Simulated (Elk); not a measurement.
# How much light GaP reflects

GaP in the cubic space group F4̄3m, with a = 5.451 Å. The response was computed with PBEsol and spin–orbit coupling in Elk, for independent particles, on a mesh of 15 × 15 × 15 k-points, with Lorentzian lines of 0.20 eV full width, widened afterwards by a Gaussian of 0.40 eV to dampen the ripples of the k-mesh. The curve follows from the dielectric function.

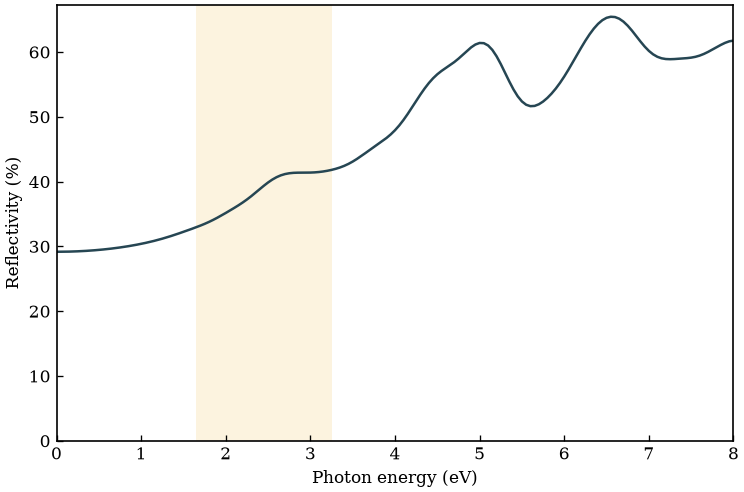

At normal incidence a surface in air reflects 30.4 % of light of 1.0 eV. In the range shown reflectivity peaks at 6.6 eV with 65 %. Visible light is shaded.

Small bumps, above all near the onset, can be left over from the k-mesh. Excitons are missing, so measured absorption is stronger near its onset. Local fields are left out too. The smallest gap of all, 1.46 eV on the mesh, is indirect; the weak absorption that sets in there needs phonons and is missing here. PBEsol as a rule gives too small gaps, so direct absorption probably starts at a higher energy in the real crystal.

Measured cost of this study's runs, whether or not they are used above (Elk, PBEsol, LAPW, spin-orbit, GaP, 2 atoms, k-mesh 15×15×15), all on 4 threads of Arm Neoverse V2, shared host:

| run | wall time |
| --- | --- |
| SCF | 2.3 min |
| independent-particle spectrum | 19 s |

Each time is that of one step. Some steps read the files of earlier runs, which need not all be listed here.
